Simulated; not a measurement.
# Refractive index and extinction of PbI₂

PbI₂ in the trigonal space group P3̄m1, with a = 4.555 Å and c = 6.977 Å. The response was computed with PBE, from independent transitions between the bands, on a mesh of 12 × 12 × 7 k-points, with Gaussian lines of 0.25 eV full width. The curves follow from the dielectric function for the field across the optic axis.

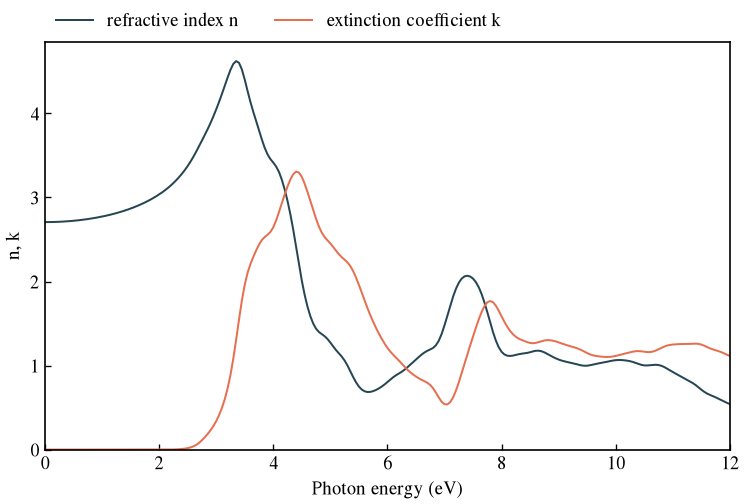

Far below the gap n is 2.71, and at 1 eV it has grown to 2.77. The smallest vertical gap on the mesh is 2.25 eV. n is largest at 3.4 eV, with 4.62. k, which sets how fast the wave dies away, is largest at 4.4 eV (3.31). Past its maximum n falls steeply while k is large: the anomalous dispersion of a strong absorption band.

The attraction between electron and hole is left out; it would move strength to lower energies. Local fields are left out too. PBE as a rule gives too small a gap, while the missing spin–orbit coupling, sizeable for Pb and I, as a rule widens it.

Measured cost: 1.8 min on 4 threads of Arm Neoverse V1, shared host (SCF and optical response, PBE, PbI2, 3 atoms, k-mesh 6×6×4, cutoff 420 eV, dense mesh 12×12×7).
